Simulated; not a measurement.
# Relaxation around Ir on the Mo site in Na₂MoO₄

Ir on the Mo site in Na₂MoO₄, a crystal with space group Fd3̄m: charge state −1, in a supercell of 56 atoms. The atoms were relaxed with PBEsol.

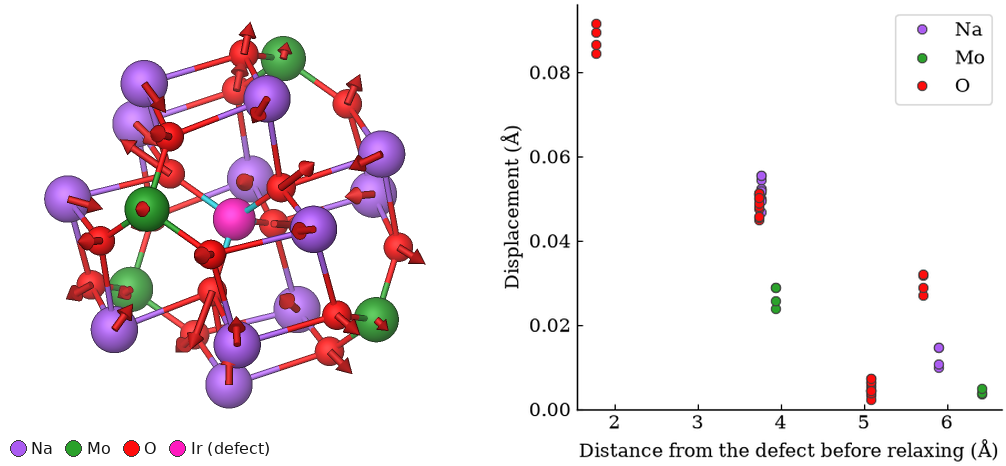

Left: the surroundings of the defect before relaxing, with arrows 16 times as long as the displacements. Right: how far each other atom moves.

The nearest neighbours of the Ir atom are four O. Their distance from it grows from 1.77 to 1.86 Å on average. The largest displacement of another atom is 0.09 Å; beyond 4.5 Å, half the shortest distance between a defect and its periodic image, no atom moves by more than 0.04 Å.

Measured cost: 52 s on 4 threads of Arm Neoverse V1, shared host (relaxation of atoms, PBEsol, Na16Mo7IrO32, 56 atoms, charge -1, k-mesh 1×1×1, cutoff 420 eV).
